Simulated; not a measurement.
# EuBr2: which magnetic order is lowest, part 2 of 2

Wanted: the moments of EuBr2 and the energy of each order that was tried.

Plane-wave spin-polarised DFT; first run at PBEsol with U = 6 eV on Eu f; each input names its own settings.

So far, largest site moment (μB): step 2 (start 1: ferro ++) 6.90; step 3 (start 2: antiferro q=(0,0,1/2) +−+−) 6.91.

## 4. Order 3, typed as antiferro +−

Level of this step: PBEsol with U = 6 eV on Eu f; plane-wave spin-polarised DFT, collinear, default PAW files, self-consistent single point.

The density is converged from the given moments; the state reached depends on that start.

input.yaml reads:

```yaml
crystal:
  lattice:
    - [7.08028891, 0.0, 0.0]
    - [0.0, 7.08028891, 0.0]
    - [0.0, 0.0, 4.58696402]
  atoms:
    - { symbol: Eu, position: [0.0, 0.0, 0.0], spin: 7.0 }
    - { symbol: Eu, position: [0.5, 0.5, 0.5], spin: -7.0 }
    - { symbol: Br, position: [0.30239033, 0.30239033, 0.0] }
    - { symbol: Br, position: [0.69760967, 0.69760967, 0.0] }
    - { symbol: Br, position: [0.19760967, 0.80239033, 0.5] }
    - { symbol: Br, position: [0.80239033, 0.19760967, 0.5] }
magnetization:
  spin_polarized: true
kpoints:
  mp_grid: { grid: [6, 6, 8] }
hamiltonian:
  xc: pbesol
  hubbard:
    sites: [{ species: Eu, l: f, u_eff: 6.0 }]
    projectors: ortho-atomic
scf:
  occupations: { method: fermi_dirac, width: 0.1 }
checkpoint:
  write: ground.run
  compress: false
  write_wavefunctions: false
  write_every: 100000
```

The run is started by

```sh
> dft run input.yaml --threads 4 --pin off --max-ram 8192MiB --backend cpu --events-out ev --progress --plain --runs-dir out
```

Numbers of over 12 decimals in the logs are rounded to 6 here.

Output:

```text
[...]
Crystal: 6 atoms, lattice volume = 229.947 Å³
Basis set: ecut = 420 eV, 4539 PW (Γ)
Bands: 49, of which v1, the nominal top of the filled ones, is band 31 counted from 1 (30 counted from 0)
Symmetry: 8 space group operations
[...]
k-points: 65 of 288
[...]
k-point 0 ↑: bands = [... 27 lower, 2.9512, 3.1653, 3.1760, 3.1976, 6.6458, 6.9148, 7.5628, 7.9066, ... 14 higher]
  k-point 1 ↑: bands = [... 27 lower, 2.9449, 3.1055, 3.1410, 3.1620, 6.9808, 7.1193, 7.7152, 7.7954, ... 14 higher]
  k-point 2 ↑: bands = [... 27 lower, 2.9635, 3.0009, 3.0746, 3.0844, 7.5629, 7.7264, 7.7321, 7.8430, ... 14 higher]
  k-point 64 ↓: bands = [... 27 lower, 2.9738, 3.0146, 3.0207, 3.0911, 7.6329, 7.6921, 8.2652, 8.2852, ... 14 higher]
Occupation matrices written to <dir>
[key lines of the parts left out:]
SCF converged after 12 iterations (7 of them in the search for the orbital order of the open f shells)
Magnetization: -0.0000 μB (31.0000 up, 31.0000 down)
Free energy (F): -28286.374928 eV
Fermi energy:    5.158593 eV
```

Wall time 58 s (4 threads of Arm Neoverse V1, shared host); peak memory 1.4 GiB.

Site moment by atom:

```csv
atom,site moment (μB)
Eu1,6.91
Eu2,-6.91
Br3,0.01
Br4,0.01
Br5,-0.01
Br6,-0.01
```

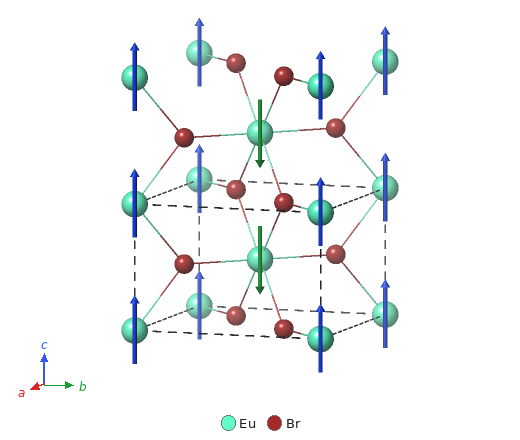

Site moment as arrows, the longest 6.91 μB. Up and down stand for the sign. Arrows give size and sign along the axis of quantisation, drawn up and down the page. The two directions have two colours. 1×1×2 cells are drawn. Some periodic images of atoms are drawn too.

The run ends antiferromagnetic, with moments up to 6.91 μB, 0.172 meV an atom above the first run in free energy.

## 5. Run 4 (antiferro q=(0,1/2,0) +−+−)

A self-consistent run from these starting moments shows which magnetic state they lead to.

This order needs a doubled cell of 12 atoms.

input.yaml, the sections that differ from step 4:

```yaml
crystal:
  lattice:
    - [7.08028891, 0.0, 0.0]
    - [0.0, 14.16057782, 0.0]
    - [0.0, 0.0, 4.58696402]
  atoms:
    - { symbol: Eu, position: [0.0, 0.0, 0.0], spin: 7.0 }
    - { symbol: Eu, position: [0.0, 0.5, 0.0], spin: -7.0 }
    - { symbol: Eu, position: [0.5, 0.25, 0.5], spin: 7.0 }
    - { symbol: Eu, position: [0.5, 0.75, 0.5], spin: -7.0 }
    - { symbol: Br, position: [0.30239033, 0.151195165, 0.0] }
    - { symbol: Br, position: [0.30239033, 0.651195165, 0.0] }
    - { symbol: Br, position: [0.69760967, 0.348804835, 0.0] }
    - { symbol: Br, position: [0.69760967, 0.848804835, 0.0] }
    - { symbol: Br, position: [0.19760967, 0.401195165, 0.5] }
    - { symbol: Br, position: [0.19760967, 0.901195165, 0.5] }
    - { symbol: Br, position: [0.80239033, 0.098804835, 0.5] }
    - { symbol: Br, position: [0.80239033, 0.598804835, 0.5] }
kpoints:
  mp_grid: { grid: [6, 3, 8] }
# magnetization, hamiltonian, scf, checkpoint: as in step 4
```

Output:

```text
[...]
Crystal: 12 atoms, lattice volume = 459.894 Å³
Basis set: ecut = 420 eV, 9023 PW (Γ)
Bands: 94, of which v1, the nominal top of the filled ones, is band 62 counted from 1 (61 counted from 0)
Symmetry: 4 space group operations
[...]
k-points: 40 of 144 (time reversal used)
[...]
k-point 0 ↑: bands = [... 58 lower, 3.1013, 3.2247, 3.2255, 3.2456, 6.6590, 6.8491, 7.1978, 7.5001, ... 28 higher]
  k-point 1 ↑: bands = [... 58 lower, 3.0497, 3.1545, 3.1981, 3.2126, 6.9963, 7.0701, 7.3943, 7.7488, ... 28 higher]
  k-point 2 ↑: bands = [... 58 lower, 3.0010, 3.0553, 3.1311, 3.1312, 7.5440, 7.5815, 7.6352, 7.7011, ... 28 higher]
  k-point 39 ↓: bands = [... 58 lower, 3.0195, 3.0195, 3.1042, 3.1042, 7.2746, 7.2746, 7.6926, 7.6926, ... 28 higher]
Occupation matrices written to <dir>
[key lines of the parts left out:]
SCF converged after 12 iterations (7 of them in the search for the orbital order of the open f shells)
Magnetization: -0.0000 μB (62.0000 up, 62.0000 down)
Free energy (F): -56572.750891 eV
Fermi energy:    5.163592 eV
```

Run time: 4.9 min. Hardware: 4 threads; peak memory 3.4 GiB.

The run ends antiferromagnetic, with moments up to 6.91 μB, 0.0856 meV an atom above the first run in free energy.

## 6. Energies of the orders

Lowest of the starts tried; no proof of the ground state. Ranking, by row:

```csv
typed order,final state,order kept,energy over the lowest (meV an atom),energy (meV a magnetic atom),largest moment (μB),net moment (μB a cell),atoms
ferro ++,ferromagnetic,yes,0,0,6.905,14,6
"antiferro q=(0,1/2,0) +-+-",antiferromagnetic,yes,0.086,0.257,6.906,0,12
"antiferro q=(0,0,1/2) +-+-",antiferromagnetic,yes,0.104,0.312,6.906,0,12
antiferro +-,antiferromagnetic,yes,0.172,0.515,6.906,0,6
```

## 7. Against a Heisenberg model

Couplings from a run on the lowest state (constrained moments), the nearest shells, then any above a tenth of the largest J:

```
 pair  distance (Å)  mean J (meV)  range within the shell (meV)
Eu–Eu          4.59        0.0585                             0
Eu–Eu          5.51        0.0592                             0
Eu–Eu          7.08       -3.0e-5                             0
Eu–Eu          8.44        2.3e-4                             0
Eu–Eu          8.51        7.2e-4                             0
Eu–Eu          9.17       0.00107                             0
Eu–Eu         10.01        9.6e-4                             0
Eu–Eu         11.01        5.5e-5                             0
```

With E = −Σ J e·e over ordered pairs, summed pair by pair out to 11.43 Å, the orders cost (meV a magnetic atom):

```csv
typed order,self-consistent,from the couplings
ferro ++,0.0,0.0
"antiferro q=(0,1/2,0) +-+-",0.3,0.5
"antiferro q=(0,0,1/2) +-+-",0.3,0.7
antiferro +-,0.5,1.0
```

## 8. Results

| Item | Value |
| --- | --- |
| lowest state found | ferromagnetic (typed ferro ++) |
| largest site moment in that state | 6.90 μB |
| net moment a cell in that state | 14 μB |
| next state | antiferromagnetic, 0.257 meV a magnetic atom higher |

Of the runs that finished, the ferromagnetic state from the start «ferro ++» lies lowest, with moments up to 6.90 μB, 0.26 meV a magnetic atom below the next, an antiferromagnetic state. The two lowest states lie so close that the mesh, the functional or spin–orbit coupling could swap them. The moments on Eu change by no more than 1 % between the orders, so they keep their size. The couplings rank the orders as the self-consistent runs do; the largest miss is 0.443 meV, on an order at 0.515 meV.

**Limits.** Only 4 distinct collinear end states were compared; further patterns, canted and longer-period orders are not in the ranking. The cell is a computed entry of a database, at its computed volume; whether it is the phase that this substance takes at low temperature was not checked, so the results belong to this structure alone. The 4f shell is half filled, so it carries no orbital moment to first order.

[Logs and program files are shortened in this print: banners, set-up blocks, solver, clock and traceback lines can be left out without a mark of their own.]

[Logs are printed without paths, hosts, clocks, repeated set-up lines and the standing remarks that a program may print on its own settings, such as how far it seeks lower states.]

[Hosts, paths, dates, database ids (printed as entryN), source tags and the programs' standing remarks are cut or masked in the printed files.]

[Where a cell is said to come from a database of computed structures, the database is the Materials Project.]
